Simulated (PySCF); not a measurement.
# NO (nitric oxide): USVWN5/def2-TZVPPD

Wanted: a single-point energy of NO (nitric oxide). 

Program for the calculation: PySCF 2.14.0.

5 further runs of the same task are left out: 2 that didn't finish, 3 set aside as unsound or not needed.

**1. The structure to begin with**

NO: 2 atoms, total charge 0, spin state doublet. As SMILES, `[N]=O`. Geometry: relaxed at PBE0-D4/def2-TZVP.

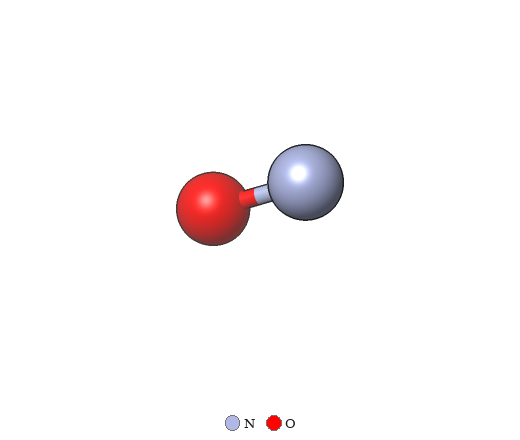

Viewed from a chosen angle; nitrogen light blue, oxygen red.

**2. A single-point energy at USVWN5/def2-TZVPPD**

The input, calc.py:

```python
from pyscf import gto, dft

system = gto.M(
    atom=[
    ('N', (-0.483620, 0.177030, -0.243990)),
    ('O', (0.483620, -0.177030, 0.243990)),
],
    verbose=3,
    spin=1,
    basis='def2-tzvppd',
    max_memory=1860,
)

myscf = dft.UKS(system)
myscf.xc = 'svwn'
myscf.conv_tol = 1e-10
myscf.grids.level = 5
myscf.kernel()
if not myscf.converged:
    myscf = myscf.newton().run(myscf.mo_coeff, myscf.mo_occ)

e_final = myscf.e_tot
print(f'total energy: {e_final:.8f} hartree')
```

The run is started by

```bash
$ OMP_NUM_THREADS=1 python calc.py
```

**Question.** What will come out? Wanted: total energy; dipole moment; HOMO energy; ⟨S²⟩.

Answer, from the run:

At USVWN5/def2-TZVPPD:

| quantity | value |
| --- | --- |
| total energy | -128.97540 Eh |
| dipole moment | 0.27 D |
| HOMO energy (highest over α and β) | -4.41 eV |
| ⟨S²⟩ | 0.751 |

In words: The run may have ended on a state above the lowest. The measured dipole moment is 0.15 D (NIST CCCBDB); the computed value is 0.12 D (78 %) too high.

**Sources of the measured values.**

NIST CCCBDB quotes, for the gas: dipole moment 0.15 D.

Cost: the PySCF run behind this (2 atoms in its input) took 23 s (wall time) on one thread of Arm Neoverse V2. The host was shared, so the time is rough.
